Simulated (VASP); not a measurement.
# Structure of ScF₃

ScF₃ in the cubic space group Pm3̄m; a = 4.034 Å. This is the relaxed structure, by r²SCAN with rVV10 dispersion in VASP.

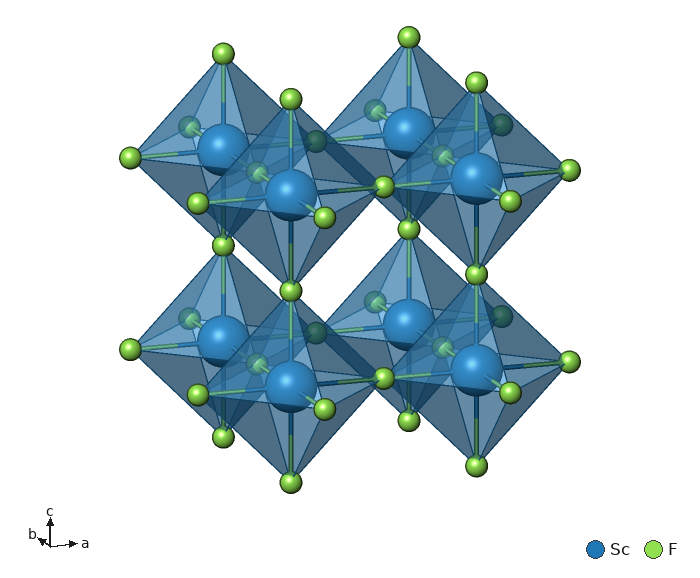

The Sc atoms sit inside the shaded polyhedra. Thin lines mark the conventional cell. Atoms beyond the cell are drawn where they complete the neighbours of those inside.

Each Sc has six F neighbours, 2.02 Å away, at the corners of a regular octahedron. The ScF₆ octahedra share corners with one another. Each F is bound to two Sc. Taken together, the bonds run through the whole crystal in three dimensions.

With 1 formula unit in a cell of 65.6 Å³ the density is 2.58 g/cm³.

The run (VASP, cell relaxation, r2SCAN+rVV10, ScF3, 4 atoms, k-mesh 6×6×6, cutoff 520 eV) took 3.3 min on 4 MPI ranks of AMD EPYC 7R43 (Zen 3), shared host.
